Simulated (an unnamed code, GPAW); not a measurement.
# Second-order optical response of ZnF2 (model structure)

Wanted: χ(2) of ZnF2 (model structure) below and across the gap. The cell was made here by substitution or stacking, whether or not such a phase is known. The cell is first relaxed with the unnamed code.

Program: GPAW 26.7.0. Level of theory: DFT, PBE, plane-wave PAW (GPAW data sets), scalar-relativistic, independent-particle second-harmonic generation. Results are calculated unless marked as measured.

### 1. Set-up

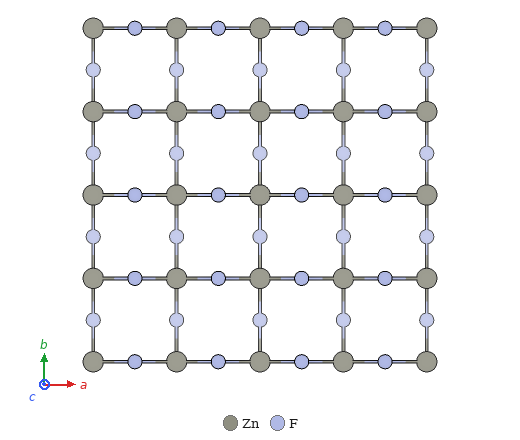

The starting structure, seen from above (zinc grey, fluorine light blue). 4×4×1 cells are drawn. Some periodic images of atoms are drawn too.

The cell holds 3 atoms: 1 Zn and 2 F. Its edges and angles: a = 2.781 Å, b = 2.781 Å, c = 27.809 Å, α = 90.0°, β = 90.0°, γ = 90.0°. All Cl replaced by F in a single layer of ZnCl2. Vacuum lies along c. The height across the vacuum is the one that the program set for its solve, not the one typed.

As a file:

```cif
data_structure
_symmetry_space_group_name_H-M 'P 1'
_symmetry_Int_Tables_number 1
_cell_length_a 2.7807
_cell_length_b 2.7807
_cell_length_c 27.8094
_cell_angle_alpha 90.000
_cell_angle_beta 90.000
_cell_angle_gamma 90.000
_cell_volume 215.03
loop_
_atom_site_label
_atom_site_type_symbol
_atom_site_fract_x
_atom_site_fract_y
_atom_site_fract_z
_atom_site_occupancy
Zn1 Zn 0.00000 0.00000 0.33563 1
F2 F 0.50000 0.00000 0.37168 1
F3 F 0.00000 0.50000 0.29959 1
```

### 2. Relaxation

Spectra hang on bond lengths, so the cell is first brought to its minimum.

This step: DFT, PBE, plane-wave PAW, default files, scalar-relativistic, relaxation (unnamed code).

The input, input.yaml:

```yaml
crystal:
  lattice:
    - [2.78067485, 0.0, 0.0]
    - [0.0, 2.78067485, 0.0]
    - [0.0, 0.0, 18.6675]
  atoms:
    - { symbol: Zn, position: [0.0, 0.0, 0.5] }
    - { symbol: F, position: [0.5, 0.0, 0.55369536] }
    - { symbol: F, position: [0.0, 0.5, 0.44630464] }
  periodic: [true, true, false]
kpoints:
  mp_grid: { grid: [8, 8, 1] }
scf:
  occupations: { method: fermi_dirac, width: 0.05 }
hamiltonian:
  xc: pbe
output:
  forces: true
  stress: true
relax:
  f_tol: 0.02
  max_steps: 50
  cell: {}
```

Run with:

```
$ dft run input.yaml --threads 1 --pin off --max-ram 4096MiB --backend cpu --events-out ev --progress --plain --runs-dir out
```

Numbers of over 12 decimals in the logs are rounded to 6 here.

Output:

```text
[...]
--- Relaxed structure (12 steps of the walk, 12 accepted, 4 SCFs on fresh bases) ---
  F+E_penalty+E_count = -4936.71081003 eV   max|allowed force component| = 6.079e-4 eV/Å   (the final SCF, on the basis selected at the relaxed cell)
  cell:  # Å, volume = 322.5915 Å³
    - [3.405888, 0, 0]
    - [0, 3.405888, 0.0]
    - [0, 0.0, 27.809433]
  atoms:
    - { symbol: Zn, position: [0, 0, 0.335633] }
    - { symbol: F, position: [0.500000, 0, 0.368630] }
    - { symbol: F, position: [0, 0.500000, 0.302635] }
[key lines of the parts left out:]
SCF converged after 6 iterations
Free energy (F): -4936.710810 eV
Fermi energy:    -6.435438 eV
P = ½ c Tr σ = 0.0136 N/m
```

Run time: 83 s. Hardware: 1 thread of Arm Neoverse V1, shared host; peak memory 0.43 GiB.

With the open boundary the program solves in a cell lengthened to 27.8 Å along the normal; volumes below are of that cell.

Relaxation path:

```csv
step,energy less that of the first step (eV),largest force component (eV/Å),volume (Å³)
1,0.0000,5.2939,215.03
2,-1.2569,2.5286,236.50
3,-1.7670,0.7668,259.00
4,-1.8178,0.2054,268.08
5,-1.8216,0.0745,267.87
6,-1.8237,0.0034,266.30
7*,-1.9968,0.0365,266.30
8,-2.0763,0.0454,283.82
9,-2.0896,0.0755,308.42
10,-2.0944,0.0178,305.87
11*,-2.1604,0.0014,305.87
12,-2.1652,0.0001,315.08
13,-2.1627,0.0036,320.70
14*,-2.1745,0.0006,320.70
15,-2.1736,0.0009,322.59
16*,-2.1747,0.0006,322.59
```

Relaxation steps marked * repeat the geometry before them on a plane-wave basis chosen anew for their cell, so energy and pressure can jump there.

Forces are held to the 8 operations that the run works with; a distortion that breaks them can't arise in this run.

```csv
cell as run,before,after,change
a (Å),2.781,3.406,+22.5 %
b (Å),2.781,3.406,+22.5 %
```

The atoms that moved most (Å, along periodic axes as changes of fractional coordinates times the final cell, across vacuum about the mean position):

```csv
atom,dx,dy,dz,length
F3,0.000,0.000,0.085,0.085
F2,0.000,0.000,-0.085,0.085
```

The relaxed structure:

```cif
data_structure
_symmetry_space_group_name_H-M 'P 1'
_symmetry_Int_Tables_number 1
_cell_length_a 3.4059
_cell_length_b 3.4059
_cell_length_c 27.8094
_cell_angle_alpha 90.000
_cell_angle_beta 90.000
_cell_angle_gamma 90.000
_cell_volume 322.59
loop_
_atom_site_label
_atom_site_type_symbol
_atom_site_fract_x
_atom_site_fract_y
_atom_site_fract_z
_atom_site_occupancy
Zn1 Zn 0.00000 0.00000 0.33563 1
F2 F 0.50000 0.00000 0.36863 1
F3 F 0.00000 0.50000 0.30264 1
```

The relaxation ends with a largest force component of 6.1e-4 eV/Å.

### 3. Ground state

First the ground state: is it a metal or has it a gap?

This step: DFT, PBE, plane-wave PAW (GPAW data sets), scalar-relativistic, ground state (GPAW 26.7.0).

The cell differs from the one that the last finished run ended in (c 27.809 → 18.668 Å).

The input, gs.py:

```python
from ase import Atoms
from ase.dft.bandgap import bandgap
from gpaw import GPAW, PW, FermiDirac

atoms = Atoms(['Zn', 'F', 'F'],
              cell=[[3.405888391000, 0.000000000000, 0.000000000000],
                    [0.000000000000, 3.405888391000, 0.000000000000],
                    [0.000000000000, 0.000000000000, 18.667500000000]],
              scaled_positions=[[1.000000000000, 0.000000000000, 0.500000000000],
                                [0.500000000000, 1.000000000000, 0.549157149200],
                                [1.000000000000, 0.500000000000, 0.450842850800]],
              pbc=[True, True, False])
atoms.calc = GPAW(mode=PW(500), xc='PBE', kpts={'size': (7, 7, 1), 'gamma': True},
                  occupations=FermiDirac(0.05), maxiter=150, txt='gs.txt')
print('energy (eV)', atoms.get_potential_energy())
print('Fermi level (eV)', atoms.calc.get_fermi_level())
print('valence electrons', atoms.calc.get_number_of_electrons())
print('gap (eV)', bandgap(atoms.calc, output=None)[0])
print('direct gap (eV)', bandgap(atoms.calc, direct=True, output=None)[0])
atoms.calc.write('gs.gpw')
```

Run with:

```
$ OMP_NUM_THREADS=1 python gs.py
```

Output:

```text
__  _  _
 | _ |_)|_||  |
 |__||  | ||/\| - 26.7.0

Versions:
  Python: 3.12.14
  ASE:    3.29.0
  Numpy:  2.5.5
  Scipy:  1.18.1
  Libxc:  7.0.0

Input parameters:
  mode=PW(ecut=500.0),
  kpts=MonkhorstPack(size=(7, 7, 1), gamma=True),
  maxiter=150,
  occupations=Occupations(name='fermi-dirac', width=0.05, fixmagmom=False),
  xc=XC(name='PBE')

Diagonalizing LCAO Hamiltonian
Converting LCAO to pw mode
   .-------.
[...]
|         15 |         1.321 |     0.000 |
|         16 |         1.959 |     0.000 |

Gap: 4.418 eV
Transition (v -> c):
  (s=0, k=2, n=12, [0.14, 0.14, 0.00]) -> (s=0, k=0, n=13, [0.00, 0.00, 0.00])
Direct/indirect transitions are different
Direct gap: 4.527 eV
Transition at: (s=0, k=0, n=12, [0.00, 0.00, 0.00])
vacuum-level: 1.510  # V

--- standard output ---
energy (eV) -11.025678
Fermi level (eV) -5.099313
valence electrons 26.0
gap (eV) 4.417551
direct gap (eV) 4.526992
[key lines of the parts left out:]
Converged in 10 steps
Free energy:     -11.025678
dipole moment: (-16.408503, -16.408503, 0.000003)  # |e|*Ang
```

This step gave:

```
energy                 : -11.03 eV
Fermi energy           : -5.099 eV
gap on the k-mesh      : 4.418 eV
direct gap on the mesh : 4.527 eV
electrons              : 26
```

There is a gap, 4.42 eV on this mesh (points off the mesh can give less).

### 4. Momentum matrix elements

Second-order sums need momentum matrix elements between all pairs of bands on a mesh that isn't folded by the point group.

This step: DFT, PBE, plane-wave PAW (GPAW data sets), scalar-relativistic, bands at fixed density, momentum matrix elements (GPAW 26.7.0).

The input, nlo.py:

```python
from ase.dft.bandgap import bandgap
from gpaw import GPAW, FermiDirac
from gpaw.nlopt.matrixel import make_nlodata

calc = GPAW('gs.gpw').fixed_density(kpts={'size': (14, 14, 1), 'gamma': True}, nbands=35, convergence={'bands': 29},
                                    occupations=FermiDirac(0.001), symmetry={'point_group': False, 'time_reversal': True}, txt='nlo.txt')
print('gap (eV)', bandgap(calc, output=None)[0])
print('direct gap (eV)', bandgap(calc, direct=True, output=None)[0])
print('top band over the Fermi level (eV)', min(calc.get_eigenvalues(kpt=k)[28] for k in range(len(calc.get_ibz_k_points()))) - calc.get_fermi_level())
calc.write('nlo.gpw', mode='all')
make_nlodata('nlo.gpw', ni=1, nf=29).write('mml.npz')
```

Run with:

```
$ OMP_NUM_THREADS=1 python nlo.py
```

Output:

```text
Diagonalizing LCAO Hamiltonian
Converting LCAO to pw mode
convergence criteria:
- Maximum integral of absolute [eigenst]ate change: 4e-08 eV^2 / valence electron
maximum number of iterations: 150

SCF iterations
|iter     |      energy | eigst |  dens |
|iter:   1||             | +2.99 |       |
|iter:   2||             | +2.18 |       |
|iter:   3||             | +1.11 |       |
[...]
|iter:  12||             | -6.44 |       |
|iter:  13||             | -7.11 |       |
|iter:  14||             | -7.73c|       |
SCF steps: 14
  __  _  _
 | _ |_)|_||  |
[...]
Versions:
  Python: 3.12.14
  ASE:    3.29.0
  Numpy:  2.5.5
  Scipy:  1.18.1
  Libxc:  7.0.0

Input parameters:
  mode=PW(ecut=500.0),
  convergence={'bands': 29},
  gpts=array([18, 18, 98]),
  kpts=MonkhorstPack(size=(14, 14, 1), gamma=True),
  maxiter=150,
  nbands=35,
  occupations=Occupations(name='fermi-dirac', width=0.001, fixmagmom=False),
  parallel={},
  symmetry=Symmetry(point_group=False),
  xc=XC(name='PBE')

--- standard output ---
gap (eV) 4.417551
direct gap (eV) 4.526992
top band over the Fermi level (eV) 13.597640
Calculating momentum matrix elements for spin channel 0.
```

### 5. Second-harmonic generation

The second-order response, which needs sums over three bands.

This step: DFT, PBE, plane-wave PAW (GPAW data sets), scalar-relativistic, independent-particle second-harmonic generation (GPAW 26.7.0).

The input, shg.py:

```python
import numpy as np
from gpaw.mpi import world
from gpaw.nlopt.basic import NLOData
from gpaw.nlopt.shg import get_shg

nlodata = NLOData.load('mml.npz', comm=world)
w = np.linspace(0.05, 6, 121)
for pol in ['xxz', 'zxx']:
    x = get_shg(nlodata, freqs=w, eta=0.05, pol=pol, eshift=0, gauge='lg', out_name=f'shg_{pol}.npy')
    np.savetxt(f'shg_{pol}.txt', np.c_[w, x[1].real * 1e12, x[1].imag * 1e12], fmt='%.5g', header='eV, Re and Im chi(2) in pm/V')
```

Run with:

```
$ OMP_NUM_THREADS=1 python shg.py
```

Output:

```text

--- standard output ---
Calculating SHG spectrum (in 1 cores).
Calculation in the lg gauge for element xxz.

Calculating SHG spectrum (in 1 cores).
Calculation in the lg gauge for element zxx.
```

Numbers from this step:

| Quantity | Value |
| --- | --- |
| largest chi(2) component at low energy | 0.6621 nm pm/V |
| largest chi(2) at a resonance | 22.29 nm pm/V |

Sum at mesh points, not converged in k. |χ(2)(−2ω;ω,ω)| against pump photon energy; values in nm pm/V:

```csv
pump photon energy (eV),xxz,zxx
0.25,0.667,0.150
0.50,0.682,0.158
0.75,0.709,0.172
1.00,0.751,0.194
1.25,0.815,0.227
1.50,0.912,0.278
1.75,1.07,0.359
2.00,1.39,0.499
2.25,2.50,1.58
2.50,2.09,2.32
2.75,0.865,1.78
3.00,1.35,1.87
3.25,1.94,0.619
3.50,2.65,1.40
3.75,5.69,1.18
4.00,7.08,5.09
4.25,11.8,7.16
4.50,17.7,4.45
4.75,6.63,4.53
5.00,1.68,1.59
5.25,4.25,3.50
5.50,1.49,3.02
5.75,3.56,3.37
6.00,1.55,4.20
```

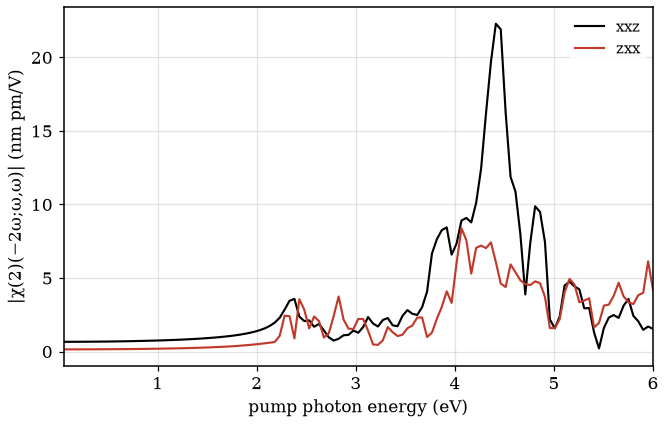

|χ(2)(−2ω;ω,ω)| against pump photon energy.

### 6. What came out

- largest chi(2) component at low energy (second-harmonic generation, xxz): 0.662 nm pm/V

**Reading.** The largest component at low energy is 0.662 nm pm/V; the highest resonance of the components run reaches 22 nm pm/V on the program's fine grid, a height that hangs on mesh and broadening. Heights and fine structure depend on the k-mesh and the broadening typed. These are independent-particle sums without local fields or excitons, and a gap that is too small makes χ(2) too large. The scripts print values over the cell's volume; the tables give them times the cell height, 1.87 nm. Far below the gap xxz and zxx should agree (Kleinman symmetry); they don't here, so these values are doubtful. Besides steps told in other documents, this task had 1 run with a known fault of program or setting; those not told in a step above aren't shown.

[Machine, clock and banner lines and Python warnings are left out of the logs.]

[Logs are printed without paths, hosts, clocks, repeated set-up lines and the standing remarks that a program may print on its own settings, such as how far it seeks lower states.]

[Hosts, paths, dates, database ids (printed as entryN), source tags and the programs' standing remarks are cut or masked in the printed files.]
